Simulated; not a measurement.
# AlGaHS (quartet): one geometry, many settings at a displaced geometry (v1)

Aim: run AlGaHS (quartet) at one geometry under a spread of methods and options, and see what each costs and gives.

Computed with an electronic-structure code, Gaussian basis. Level: the settings change from run to run.

24 further runs of the same task are left out: 1 for a known fault of the program, 11 that didn't finish, 12 set aside as unsound or not needed. Runs told in other sessions of the task aren't counted.

## (1) The geometry

The geometry is a PBE0/def2-TZVP stationary point (not a proven minimum) with its atoms shifted at random (size 0.040 Å). No spin-orbit coupling is included. The filled d shell of Ga may be among the frozen orbitals whatever the setting's name suggests.

4 atoms, charge 0, spin multiplicity 4.

Atoms are counted from 1 here; the program's logs count them from 0.

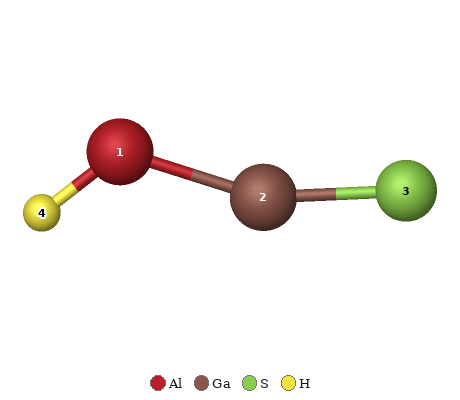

The geometry (aluminium red, gallium brown, sulfur green, hydrogen yellow); atoms are numbered from 1 in the order of the file.

## (2) BCCD on ROHF/cc-pVDZ

The input, in.yaml:

```yaml
crystal:
  periodic: [false, false, false]
  atoms:
    - {symbol: Al, position_ang: [-0.010765, 0.270283, 2.397878]}
    - {symbol: Ga, position_ang: [-0.011598, -0.181813, 0.038679]}
    - {symbol: S, position_ang: [0.036366, 0.194573, -2.212614]}
    - {symbol: H, position_ang: [-0.066411, -0.848349, 3.524267]}
basis:
  gaussian: {orbitals: cc-pVDZ, point_charges: [{charge: 1.00, position_ang: [3.841, 0.044, -0.353]}]}
magnetization: {spin_polarized: false, initial_magnetization: 3}
correlation: {method: bccd, electrons: outside_noble_gas}
scf: {lower_state_search: light}
```

The run is started by

```
$ dft run in.yaml --threads 1 --pin off --events-out ev --progress --plain --max-ram 2393MiB
```

What it wrote:

```text
Functional definition: HF
  name "HF"
  cite "Fock, Z. Phys. 61, 126 (1930) doi:10.1007/BF01340294"
  parent pbe
  exchange = exact_x
  correlation = 0
740 factors; integrals over basis functions are off by at most 1.1e-3 eV
mean field evaluation 1: about -69744.3135 eV, gradient 1.7e1 eV
mean field evaluation 2: about -69744.3196 eV, gradient 1.7e1 eV
mean field evaluation 4: about -69747.5604 eV, gradient 4.8e0 eV
mean field evaluation 8: about -69748.6205 eV, gradient 5.2e-1 eV
mean field evaluation 16: about -69748.6529 eV, gradient 9.5e-3 eV
mean field evaluation 32: about -69748.6464 eV, gradient 5.1e-2 eV
mean field evaluation 64: about -69748.5191 eV, gradient 1.4e0 eV
mean field evaluation 96: about -69748.6499 eV, gradient 3.3e-1 eV
mean field evaluation 128: about -69748.6117 eV, gradient 5.3e-1 eV
mean field evaluation 160: about -69748.5912 eV, gradient 2.1e-1 eV
mean field evaluation 192: about -69747.7378 eV, gradient 2.5e0 eV
mean field evaluation 224: about -69745.7799 eV, gradient 1.1e0 eV
mean field evaluation 256: about -69745.3401 eV, gradient 1.0e0 eV
mean field evaluation 288: about -69745.3423 eV, gradient 1.8e-1 eV
mean field evaluation 320: about -69745.8337 eV, gradient 1.2e0 eV
mean field evaluation 352: about -69745.6064 eV, gradient 3.5e0 eV
mean field evaluation 384: about -69745.6150 eV, gradient 9.8e-1 eV
mean field evaluation 416: about -69745.7531 eV, gradient 1.4e0 eV
mean field evaluation 448: about -69748.5927 eV, gradient 1.4e-2 eV
mean field -69748.65288227 eV, -2563.2157160883 hartree, gradient 3.5e-6 eV, S^2 3.750000; 15 other end points of the search recorded, 0 dependent functions left out
mean field evaluation 480: about -69746.8232 eV, gradient 9.7e0 eV
mean field evaluation 512: about -69748.7555 eV, gradient 1.2e0 eV
mean field evaluation 544: about -69748.1487 eV, gradient 6.4e0 eV
determinant -69748.65288227 eV, -2563.2157160883 hartree, with singles and doubles -69755.18605443 eV, -2563.4558057371 hartree
determinant -69748.59212554 eV, -2563.2134833197 hartree, with singles and doubles -69755.11226244 eV, -2563.4530939313 hartree
determinant -69745.76842663 eV, -2563.1097142990 hartree, with singles and doubles -69752.56410330 eV, -2563.3594508100 hartree
determinant -69745.57090607 eV, -2563.1024555520 hartree, with singles and doubles -69752.22688616 eV, -2563.3470583090 hartree
determinant -69745.47218667 eV, -2563.0988276812 hartree, with singles and doubles -69752.12049790 eV, -2563.3431486123 hartree
determinant -69748.65288227 eV, -2563.2157160883 hartree, with singles and doubles -69755.18895377 eV, -2563.4559122856 hartree
determinant -69748.59212554 eV, -2563.2134833197 hartree, with singles and doubles -69755.11294184 eV, -2563.4531188990 hartree
24 core orbitals not correlated: weight in the atoms' cores, before any rotation towards them, 0.996 or more for the frozen orbitals, at most 0.004 for the correlated occupied ones
reference -69748.65288227 eV, -2563.2157160883 hartree; 8, 5 occupied and 36, 39 virtual orbitals, 740 factors
second order -5.33321564 eV of doubles, -0.11839338 eV of singles
cycle   1  -6.53581425 eV  change    2.6e-4 eV  update   1.2e-2
cycle   2  -6.53235928 eV  change    3.5e-3 eV  update   4.8e-3
cycle   3  -6.52874165 eV  change    3.6e-3 eV  update   3.2e-3
cycle   4  -6.52884141 eV  change   -1.0e-4 eV  update   1.7e-3
cycle   5  -6.52945526 eV  change   -6.1e-4 eV  update   8.8e-4
cycle   6  -6.52946857 eV  change   -1.3e-5 eV  update   5.3e-4
cycle   7  -6.52943249 eV  change    3.6e-5 eV  update   4.3e-4
cycle   8  -6.52946031 eV  change   -2.8e-5 eV  update   3.8e-4
cycle   9  -6.52946276 eV  change   -2.5e-6 eV  update   3.7e-4
cycle  10  -6.52949260 eV  change   -3.0e-5 eV  update   3.6e-4
cycle  11  -6.52955131 eV  change   -5.9e-5 eV  update   3.4e-4
cycle  12  -6.52961905 eV  change   -6.8e-5 eV  update   3.3e-4
cycle  13  -6.52972627 eV  change   -1.1e-4 eV  update   3.0e-4
cycle  14  -6.52979175 eV  change   -6.5e-5 eV  update   2.7e-4
cycle  15  -6.52992371 eV  change   -1.3e-4 eV  update   2.2e-4
cycle  16  -6.52982442 eV  change    9.9e-5 eV  update   1.7e-4
cycle  17  -6.52971310 eV  change    1.1e-4 eV  update   1.1e-4
cycle  18  -6.52960245 eV  change    1.1e-4 eV  update   7.6e-5
cycle  19  -6.52977906 eV  change   -1.8e-4 eV  update   4.7e-5
cycle  20  -6.52972619 eV  change    5.3e-5 eV  update   3.1e-5
cycle  21  -6.52962772 eV  change    9.8e-5 eV  update   1.8e-5
cycle  22  -6.52965996 eV  change   -3.2e-5 eV  update   9.8e-6
cycle  23  -6.52969502 eV  change   -3.5e-5 eV  update   6.4e-6
cycle  24  -6.52967483 eV  change    2.0e-5 eV  update   3.8e-6
cycle  25  -6.52967648 eV  change   -1.7e-6 eV  update   2.1e-6
Total energy: -69755.18255875 eV, -2563.4556772731 hartree
```

It took 48 s on 1 thread of Arm Neoverse V2, shared host.

From the report: correlation -6.5297 eV; largest double amplitude 0.07.

## (3) MP2 on UHF/cc-pVDZ

The input, in.yaml:

```yaml
crystal:
  periodic: [false, false, false]
  atoms:
    - {symbol: Al, position_ang: [-0.010765, 0.270283, 2.397878]}
    - {symbol: Ga, position_ang: [-0.011598, -0.181813, 0.038679]}
    - {symbol: S, position_ang: [0.036366, 0.194573, -2.212614]}
    - {symbol: H, position_ang: [-0.066411, -0.848349, 3.524267]}
basis:
  gaussian: {orbitals: cc-pVDZ}
magnetization: {spin_polarized: true, initial_magnetization: 3}
correlation: {method: mp2, electrons: outside_noble_gas}
```

Launched as before.

What it wrote:

```text
Functional definition: HF
  name "HF"
  cite "Fock, Z. Phys. 61, 126 (1930) doi:10.1007/BF01340294"
  parent pbe
  exchange = exact_x
  correlation = 0
740 factors; integrals over basis functions are off by at most 1.1e-3 eV
mean field evaluation 1: about -69746.9551 eV, gradient 9.0e0 eV
mean field evaluation 2: about -69746.9616 eV, gradient 9.0e0 eV
mean field evaluation 4: about -69748.4210 eV, gradient 2.0e0 eV
mean field evaluation 8: about -69748.5715 eV, gradient 1.9e-1 eV
mean field evaluation 16: about -69748.5754 eV, gradient 7.2e-3 eV
mean field evaluation 32: about -69748.6490 eV, gradient 3.4e-2 eV
mean field evaluation 64: about -69748.6486 eV, gradient 1.2e-1 eV
mean field evaluation 96: about -69748.5755 eV, gradient 3.2e-3 eV
mean field -69748.64900204 eV, -2563.2155734928 hartree, gradient 2.5e-6 eV, S^2 3.791580; 8 other end points of the search recorded, 0 dependent functions left out
24 core orbitals not correlated: weight in the atoms' cores, before any rotation towards them, 0.995 or more for the frozen orbitals, at most 0.005 for the correlated occupied ones
reference -69748.64900204 eV, -2563.2155734928 hartree; 8, 5 occupied and 36, 39 virtual orbitals, 740 factors
second order -5.19701661 eV of doubles, -0.00000000 eV of singles
Total energy: -69753.84601866 eV, -2563.4065603307 hartree
```

It took 8 s on 1 thread of Arm Neoverse V2, shared host.

From the report: ⟨S²⟩ of the determinant 3.792 (pure quartet: 3.75).

## (4) CISD/cc-pVDZ

Edit in.yaml of step 3 so:

```diff
@@ -9,3 +9,5 @@
   gaussian: {orbitals: cc-pVDZ}
-magnetization: {spin_polarized: true, initial_magnetization: 3}
-correlation: {method: mp2, electrons: outside_noble_gas}
+magnetization: {spin_polarized: false, initial_magnetization: 3}
+correlation: {active_space: {ras: {orbitals: [5, 3, 36], electrons: 13, max_holes: 2, max_particles: 2}, fixed_orbitals: true}}
+scf: {lower_state_search: full}
+output: {forces: true}
```

The command is unchanged.

What it wrote:

```text
Functional definition: HF
  name "HF"
  cite "Fock, Z. Phys. 61, 126 (1930) doi:10.1007/BF01340294"
  parent pbe
  exchange = exact_x
  correlation = 0
740 factors; integrals over basis functions are off by at most 1.1e-3 eV
mean field evaluation 1: about -69744.8941 eV, gradient 1.5e1 eV
mean field evaluation 2: about -69744.8992 eV, gradient 1.5e1 eV
mean field evaluation 4: about -69747.6698 eV, gradient 3.7e0 eV
mean field evaluation 8: about -69748.3459 eV, gradient 3.9e-1 eV
mean field evaluation 16: about -69748.3597 eV, gradient 4.0e-3 eV
mean field evaluation 32: about -69748.4371 eV, gradient 9.3e-6 eV
mean field evaluation 64: about -69748.3597 eV, gradient 3.4e-3 eV
mean field evaluation 96: about -69747.0515 eV, gradient 4.1e0 eV
mean field evaluation 128: about -69748.4366 eV, gradient 1.4e-1 eV
mean field evaluation 160: about -69748.3670 eV, gradient 2.1e-1 eV
mean field evaluation 192: about -69705.3142 eV, gradient 1.3e2 eV
mean field evaluation 224: about -69737.8571 eV, gradient 3.1e1 eV
mean field evaluation 256: about -69748.3600 eV, gradient 1.3e-2 eV
mean field evaluation 288: about -69748.3678 eV, gradient 6.4e-2 eV
mean field evaluation 320: about -69748.4357 eV, gradient 1.4e-1 eV
mean field -69748.43712075 eV, -2563.2077869987 hartree, gradient 4.6e-6 eV, S^2 3.750000; 20 other end points of the search recorded, 0 dependent functions left out
reference -69748.43712075 eV, -2563.2077869987 hartree; 32, 29 occupied and 36, 39 virtual orbitals, 740 factors
state -69754.29283785 eV, -2563.4229806332 hartree
the calculation of the forces begins
Total energy: -69754.29283785 eV, -2563.4229806332 hartree
Atom 0 at    -0.010765     0.270283     2.397878 Å, force    -0.004117    -0.032974     0.232539 eV/Å
Atom 1 at    -0.011598    -0.181813     0.038679 Å, force     0.012866     0.107703    -0.485923 eV/Å
Atom 2 at     0.036366     0.194573    -2.212614 Å, force    -0.008731    -0.089549     0.229381 eV/Å
Atom 3 at    -0.066411    -0.848349     3.524267 Å, force    -0.000019     0.014820     0.024003 eV/Å
Dipole moment:    -0.001184     0.001793     0.013669 e Å
```

Run time: 53 s. Hardware: 1 thread of Arm Neoverse V2, shared host; peak memory 0.28 GiB.

From the report: 428,374 determinants.

## (5) HF (UHF)/6-31G*

The input, in.yaml:

```yaml
crystal:
  periodic: [false, false, false]
  atoms:
    - {symbol: Al, position_ang: [-0.010765, 0.270283, 2.397878]}
    - {symbol: Ga, position_ang: [-0.011598, -0.181813, 0.038679]}
    - {symbol: S, position_ang: [0.036366, 0.194573, -2.212614]}
    - {symbol: H, position_ang: [-0.066411, -0.848349, 3.524267]}
basis:
  gaussian: {orbitals: "6-31G*"}
magnetization: {spin_polarized: true, initial_magnetization: 3}
hamiltonian: {xc: hf}
output: {orbitals: {seedname: orbitals}}
```

The command is unchanged.

What it wrote:

```text
Functional definition: HF
  name "HF"
  cite "Fock, Z. Phys. 61, 126 (1930) doi:10.1007/BF01340294"
  parent pbe
  exchange = exact_x
  correlation = 0
674 factors; integrals over basis functions are off by at most 6.0e-4 eV
mean field evaluation 1: about -69738.9451 eV, gradient 9.5e0 eV
mean field evaluation 2: about -69738.9835 eV, gradient 9.5e0 eV
mean field evaluation 4: about -69740.6045 eV, gradient 2.5e0 eV
mean field evaluation 8: about -69740.8080 eV, gradient 5.1e-1 eV
mean field evaluation 16: about -69740.8360 eV, gradient 7.1e-2 eV
mean field evaluation 32: about -69740.8572 eV, gradient 1.2e-1 eV
mean field evaluation 64: about -69740.8041 eV, gradient 6.9e-1 eV
mean field evaluation 96: about -69740.8282 eV, gradient 2.1e-1 eV
mean field evaluation 128: about -69740.8193 eV, gradient 6.9e-1 eV
mean field evaluation 160: about -69740.6720 eV, gradient 1.7e0 eV
mean field evaluation 192: about -69740.5969 eV, gradient 3.9e0 eV
mean field evaluation 224: about -69735.9810 eV, gradient 5.9e0 eV
mean field -69740.91466051 eV, -2562.9313416838 hartree, gradient 6.2e-6 eV, S^2 3.792486; 2 other end points of the search recorded, 0 dependent functions left out
reference -69740.91466051 eV, -2562.9313416838 hartree; 32, 29 occupied and 43, 46 virtual orbitals, 674 factors
Total energy: -69740.91466051 eV, -2562.9313416838 hartree
```

It took 8.5 s on 1 thread of Arm Neoverse V2, shared host.

From the report: ⟨S²⟩ of the determinant 3.792 (pure quartet: 3.75).

## (6) MP2 on ROHF/cc-pVDZ

Edit in.yaml of step 5 so:

```diff
@@ -8,5 +8,5 @@
 basis:
-  gaussian: {orbitals: "6-31G*"}
-magnetization: {spin_polarized: true, initial_magnetization: 3}
-hamiltonian: {xc: hf}
-output: {orbitals: {seedname: orbitals}}
+  gaussian: {orbitals: cc-pVDZ, fitting: {mean_field: def2-universal-jkfit}}
+magnetization: {spin_polarized: false, initial_magnetization: 3}
+correlation: {method: mp2, electrons: outside_noble_gas}
+accuracy: high
```

Launched as before.

What it wrote:

```text
Functional definition: HF
  name "HF"
  cite "Fock, Z. Phys. 61, 126 (1930) doi:10.1007/BF01340294"
  parent pbe
  exchange = exact_x
  correlation = 0
540 factors; integrals over basis functions are off by at most 3.9e-1 eV
mean field evaluation 1: about -69744.8957 eV, gradient 1.5e1 eV
mean field evaluation 2: about -69745.7667 eV, gradient 1.7e1 eV
mean field evaluation 4: about -69748.0932 eV, gradient 1.9e0 eV
mean field evaluation 8: about -69748.3558 eV, gradient 1.6e-1 eV
mean field evaluation 16: about -69748.3572 eV, gradient 3.1e-3 eV
mean field evaluation 32: about -69748.4318 eV, gradient 5.1e-1 eV
mean field evaluation 64: about -69747.9519 eV, gradient 2.9e0 eV
mean field evaluation 96: about -69748.3568 eV, gradient 2.1e0 eV
mean field -69748.43464263 eV, -2563.2076959295 hartree, gradient 2.0e-8 eV, S^2 3.750000; 14 other end points of the search recorded, 0 dependent functions left out
mean field evaluation 128: about -69748.5622 eV, gradient 3.1e-1 eV
mean field evaluation 160: about -69748.5117 eV, gradient 1.2e0 eV
24 core orbitals not correlated: weight in the atoms' cores, before any rotation towards them, 0.996 or more for the frozen orbitals, at most 0.004 for the correlated occupied ones
reference -69748.43464263 eV, -2563.2076959295 hartree; 8, 5 occupied and 36, 39 virtual orbitals, 540 factors
second order -5.31515648 eV of doubles, -0.11231757 eV of singles
Total energy: -69753.86211668 eV, -2563.4071519219 hartree
```

Wall time 21 s (1 thread of Arm Neoverse V2, shared host).

## (7) HF (UHF)/cc-pVDZ

The input, in.yaml:

```yaml
crystal:
  periodic: [false, false, false]
  atoms:
    - {symbol: Al, position_ang: [-0.010765, 0.270283, 2.397878]}
    - {symbol: Ga, position_ang: [-0.011598, -0.181813, 0.038679]}
    - {symbol: S, position_ang: [0.036366, 0.194573, -2.212614]}
    - {symbol: H, position_ang: [-0.066411, -0.848349, 3.524267]}
basis:
  gaussian: {orbitals: cc-pVDZ}
magnetization: {spin_polarized: true, initial_magnetization: 3}
hamiltonian: {xc: hf}
accuracy: high
output: {orbitals: {seedname: orbitals}}
```

Launched as before.

What it wrote:

```text
Functional definition: HF
  name "HF"
  cite "Fock, Z. Phys. 61, 126 (1930) doi:10.1007/BF01340294"
  parent pbe
  exchange = exact_x
  correlation = 0
1398 factors; integrals over basis functions are off by at most 4.4e-9 eV
mean field evaluation 1: about -69746.9525 eV, gradient 9.0e0 eV
mean field evaluation 2: about -69746.9611 eV, gradient 9.0e0 eV
mean field evaluation 4: about -69748.4215 eV, gradient 2.0e0 eV
mean field evaluation 8: about -69748.5717 eV, gradient 1.9e-1 eV
mean field evaluation 16: about -69748.5756 eV, gradient 7.3e-3 eV
mean field evaluation 32: about -69748.6491 eV, gradient 3.4e-2 eV
mean field evaluation 64: about -69748.5768 eV, gradient 4.6e-2 eV
mean field evaluation 96: about -69747.6697 eV, gradient 1.9e0 eV
mean field evaluation 128: about -69748.3410 eV, gradient 3.5e0 eV
mean field evaluation 160: about -69748.5957 eV, gradient 1.2e-1 eV
mean field -69748.64914518 eV, -2563.2155787528 hartree, gradient 2.6e-8 eV, S^2 3.791580; 2 other end points of the search recorded, 0 dependent functions left out
reference -69748.64914518 eV, -2563.2155787528 hartree; 32, 29 occupied and 36, 39 virtual orbitals, 1398 factors
Total energy: -69748.64914518 eV, -2563.2155787528 hartree
```

Wall time 9.5 s (1 thread of Arm Neoverse V2, shared host).

From the report: ⟨S²⟩ of the determinant 3.792 (pure quartet: 3.75).

## (8) CCSD(T) on UHF/cc-pVDZ

Edit in.yaml of step 7 so:

```diff
@@ -10,4 +10,4 @@
 magnetization: {spin_polarized: true, initial_magnetization: 3}
-hamiltonian: {xc: hf}
-accuracy: high
-output: {orbitals: {seedname: orbitals}}
+correlation: {method: ccsd_t, electrons: outside_noble_gas}
+scf: {lower_state_search: off}
+output: {forces: true}
```

Same command.

What it wrote:

```text
Functional definition: HF
  name "HF"
  cite "Fock, Z. Phys. 61, 126 (1930) doi:10.1007/BF01340294"
  parent pbe
  exchange = exact_x
  correlation = 0
these checks for a lower state are left out or cut short: starts, cluster_reference, orbital_swaps, neighbouring_geometries, increment
740 factors; integrals over basis functions are off by at most 1.1e-3 eV
mean field evaluation 1: about -69746.9551 eV, gradient 9.0e0 eV
mean field evaluation 2: about -69746.9616 eV, gradient 9.0e0 eV
mean field evaluation 4: about -69748.4210 eV, gradient 2.0e0 eV
mean field evaluation 8: about -69748.5715 eV, gradient 1.9e-1 eV
mean field evaluation 16: about -69748.5754 eV, gradient 7.2e-3 eV
mean field evaluation 32: about -69748.6490 eV, gradient 3.4e-2 eV
mean field -69748.64900204 eV, -2563.2155734928 hartree, gradient 2.5e-6 eV, S^2 3.791580; 0 other end points of the search recorded, 0 dependent functions left out
24 core orbitals not correlated: weight in the atoms' cores, before any rotation towards them, 0.995 or more for the frozen orbitals, at most 0.005 for the correlated occupied ones
reference -69748.64900204 eV, -2563.2155734928 hartree; 8, 5 occupied and 36, 39 virtual orbitals, 740 factors
second order -5.19701661 eV of doubles, -0.00000000 eV of singles
cycle   1  -5.95856860 eV  change   -7.6e-1 eV  update   8.6e-2
cycle   2  -6.25820043 eV  change   -3.0e-1 eV  update   3.6e-2
cycle   3  -6.30475462 eV  change   -4.7e-2 eV  update   1.7e-2
cycle   4  -6.30424367 eV  change    5.1e-4 eV  update   7.8e-3
cycle   5  -6.30455970 eV  change   -3.2e-4 eV  update   3.4e-3
cycle   6  -6.30515021 eV  change   -5.9e-4 eV  update   1.6e-3
cycle   7  -6.30535973 eV  change   -2.1e-4 eV  update   7.2e-4
cycle   8  -6.30554127 eV  change   -1.8e-4 eV  update   2.9e-4
cycle   9  -6.30556099 eV  change   -2.0e-5 eV  update   1.4e-4
cycle  10  -6.30550966 eV  change    5.1e-5 eV  update   6.4e-5
cycle  11  -6.30550551 eV  change    4.2e-6 eV  update   3.0e-5
cycle  12  -6.30550205 eV  change    3.5e-6 eV  update   1.5e-5
cycle  13  -6.30550820 eV  change   -6.1e-6 eV  update   9.3e-6
cycle  14  -6.30550793 eV  change    2.6e-7 eV  update   7.3e-6
cycle  15  -6.30550677 eV  change    1.2e-6 eV  update   6.6e-6
cycle  16  -6.30550618 eV  change    5.9e-7 eV  update   6.2e-6
cycle  17  -6.30550625 eV  change   -7.5e-8 eV  update   5.9e-6
cycle  18  -6.30550734 eV  change   -1.1e-6 eV  update   5.7e-6
cycle  19  -6.30550806 eV  change   -7.2e-7 eV  update   5.4e-6
cycle  20  -6.30550768 eV  change    3.9e-7 eV  update   5.1e-6
cycle  21  -6.30550619 eV  change    1.5e-6 eV  update   4.6e-6
cycle  22  -6.30550555 eV  change    6.4e-7 eV  update   3.9e-6
cycle  23  -6.30550579 eV  change   -2.4e-7 eV  update   3.0e-6
cycle  24  -6.30550677 eV  change   -9.8e-7 eV  update   2.1e-6
cycle  25  -6.30550712 eV  change   -3.4e-7 eV  update   1.2e-6
cycle  26  -6.30550706 eV  change    5.5e-8 eV  update   7.2e-7
cycle  27  -6.30550699 eV  change    7.4e-8 eV  update   4.2e-7
cycle  28  -6.30550696 eV  change    2.7e-8 eV  update   2.3e-7
cycle  29  -6.30550694 eV  change    1.8e-8 eV  update   1.2e-7
cycle  30  -6.30550694 eV  change   -3.4e-9 eV  update   6.7e-8
cycle  31  -6.30550695 eV  change   -1.9e-9 eV  update   4.0e-8
cycle  32  -6.30550694 eV  change    9.4e-9 eV  update   2.9e-8
perturbative correction -0.21328466 eV, -0.0078380668 hartree
the calculation of the forces begins
the multipliers restart with 30 DIIS vectors
Total energy: -69755.16779364 eV, -2563.4551346654 hartree
Atom 0 at    -0.010765     0.270283     2.397878 Å, force    -0.000057     0.058262     0.248987 eV/Å
Atom 1 at    -0.011598    -0.181813     0.038679 Å, force     0.009001     0.037250    -0.472035 eV/Å
Atom 2 at     0.036366     0.194573    -2.212614 Å, force    -0.005425    -0.048707     0.115126 eV/Å
Atom 3 at    -0.066411    -0.848349     3.524267 Å, force    -0.003519    -0.046804     0.107921 eV/Å
Dipole moment:    -0.000121     0.020748    -0.006873 e Å
Checks for a lower state left out: starts, cluster_reference, orbital_swaps, neighbouring_geometries, increment
```

It took 47 s on 1 thread of Arm Neoverse V2, shared host; peak memory 0.27 GiB.

From the report: ⟨S²⟩ of the determinant 3.792 (pure quartet: 3.75); correlation -6.5188 eV; T1 0.023; largest double amplitude 0.07.

(Part 1 of 2 ends here.)
